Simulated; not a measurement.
# Image charges in a defect calculation: Te_O in BiPO₄

Te on an O site (Te_O) in BiPO₄ (P2₁/m), in a supercell of 72 atoms. The energies are PBEsol results of an electronic-structure code. The same total energies are turned into formation energies twice: with the image charges screened by the host's static dielectric constant, and with no screening of the image charge.

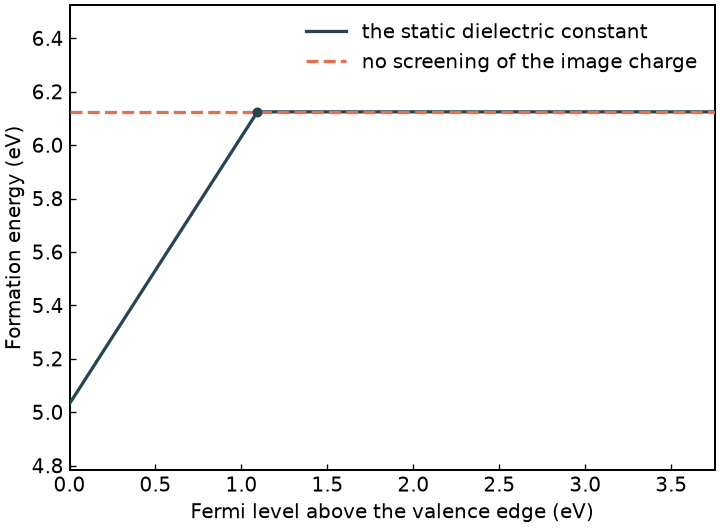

| charge state | static dielectric constant (eV) | no screening of the image charge (eV) | difference (eV) |
| --- | --- | --- | --- |
| +1 | 5.03 | 6.34 | 1.31 |
| 0 | 6.12 | 6.12 | 0.00 |

The image correction then takes the full Coulomb energy of point charges in vacuum; the state +1 shifts up by 1.31 eV, while the neutral one stays. The lowest states through the gap then read 0 in place of +1 → 0. Energies are for the Fermi level at the valence edge, with pure elements as references. Charge state −1 is left out, since by one of the two corrections a carrier would sit in a band there.

Measured cost of this study's runs, whether or not they are used above, all on 4 threads of Arm Neoverse V2, shared host:

| run | level | formula | atoms | charge | k-mesh | cutoff | runs | wall time |
| --- | --- | --- | --- | --- | --- | --- | --- | --- |
| relaxation of atoms | PBEsol, spin-polarised | Bi12TeP12O47 | 72 | -1 | 1×1×1 | 420 eV | 1 | 10 min |
| relaxation of atoms | PBEsol | Bi12TeP12O47 | 72 | 0 | 1×1×1 | 420 eV | 1 | 4.1 min |
| relaxation of atoms | PBEsol, spin-polarised | Bi12TeP12O47 | 72 | +1 | 1×1×1 | 420 eV | 1 | 11 min |
| relaxation of atoms | PBEsol | BiPO4 | 36 | 0 | 1×1×2 | 420 eV | 1 | 9 s |
| SCF and bands | PBEsol | BiPO4 | 12 | 0 | 6×4×6 | 420 eV | 2 | 51 to 54 s each |
| SCF and fields at the nuclei, from a saved state | PBEsol, spin-polarised | Bi12TeP12O47 | 72 | -1 | 2×2×2 | 420 eV | 1 | 4.5 min |
| SCF, from a saved state | PBEsol | Bi12TeP12O47 | 72 | 0 | 2×2×2 | 420 eV | 3 | 1.8 to 2.3 min each |
| SCF and fields at the nuclei, from a saved state | PBEsol, spin-polarised | Bi12TeP12O47 | 72 | +1 | 2×2×2 | 420 eV | 1 | 4 min |
| SCF | PBEsol | BiPO4 | 36 | 0 | 2×2×4 | 420 eV | 1 | 25 s |
| place-levels (post-processing) | PBEsol | Bi12TeP12O47 | 72 | 0 | – | – | 1 | 0.33 s |
| place-levels (post-processing) (altered settings) | PBEsol | Bi12TeP12O47 | 72 | 0 | – | – | 1 | 0.31 s |

Each time is that of one step. Some steps read the files of earlier runs, which need not all be listed here.
